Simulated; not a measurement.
# Neighbours in Pa, shell by shell

Pa (space group I4/mmm, No. 139), a = 3.936 Å and c = 3.196 Å. This is the relaxed structure, by PBE.

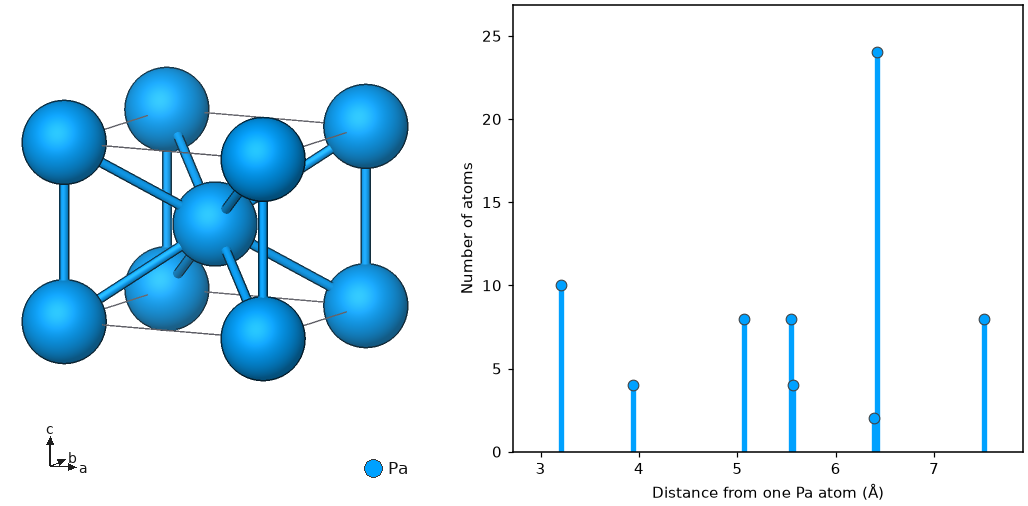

Counting outward from one Pa, the atoms come in shells: 10 Pa at 3.21 Å, 4 Pa at 3.94 Å, 8 Pa at 5.07 Å and 8 Pa at 5.54 Å. These are the distances at which a pair distribution function of the crystal peaks.

| distance (Å) | element | atoms |
| --- | --- | --- |
| 3.207 | Pa | 10 |
| 3.936 | Pa | 4 |
| 5.070 | Pa | 8 |
| 5.543 | Pa | 8 |
| 5.567 | Pa | 4 |
| 6.392 | Pa | 2 |
| 6.423 | Pa | 24 |
| 7.507 | Pa | 8 |

Cost of the run (cell relaxation, PBE, Pa, 1 atom, k-mesh 15×15×15, cutoff 420 eV): 61 s of wall time on 2 threads of Arm Neoverse V2, overloaded host.
